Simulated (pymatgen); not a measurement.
# Ti₃In seen with X-rays and with neutrons

Ti₃In (space group Pm3̄m, No. 221), a = 4.156 Å (computed by DFT). Both patterns were computed from this one structure by kinematic theory, for Mo Kα radiation (0.7107 Å) and neutrons of 1.1545 Å (nuclear scattering alone). The axis d doesn’t depend on the wavelength, so lines of the same planes stand at the same place.

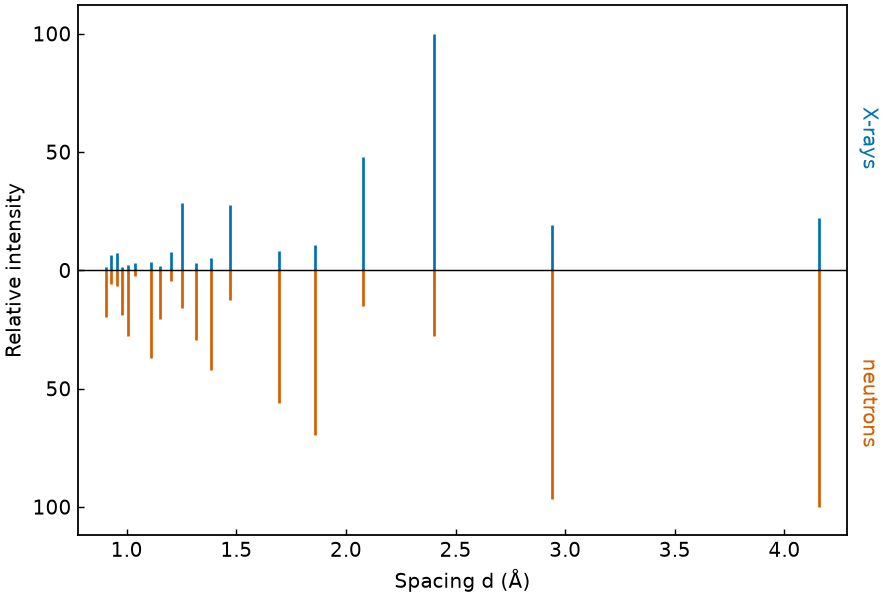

In the range that both cover, (111) (d = 2.400 Å) is the strongest line with X-rays and (100) (d = 4.156 Å) with neutrons. (100) goes from 22 % with X-rays to 100 % with neutrons. (111) goes from 100 % with X-rays to 28 % with neutrons. X-rays scatter from electrons, so In with 49 of them outweighs Ti with 22, and the atoms' scattering falls off towards small d. Neutrons scatter from nuclei, without such a fall-off, and with scattering lengths that have nothing to do with the number of electrons: 4.1 fm for In and −3.4 fm for Ti. The negative sign of Ti means a phase opposite to that of the other nuclei. The X-ray pattern was computed with B factors of 1.2 to 1.5 Å², the neutron pattern with B factors of 1.4 to 1.7 Å². Both patterns are scaled to their strongest line in the range shown; lines under about 1 % are missing. The structure is taken as given: this run doesn't tell whether it is the form that the compound takes at room conditions.

Wall times of the underlying runs (pymatgen, Ti3In), all on 1 thread of Arm Neoverse N1, shared host:

| run | wall time |
| --- | --- |
| X-ray powder pattern | 2 s |
| neutron powder pattern | 2 s |
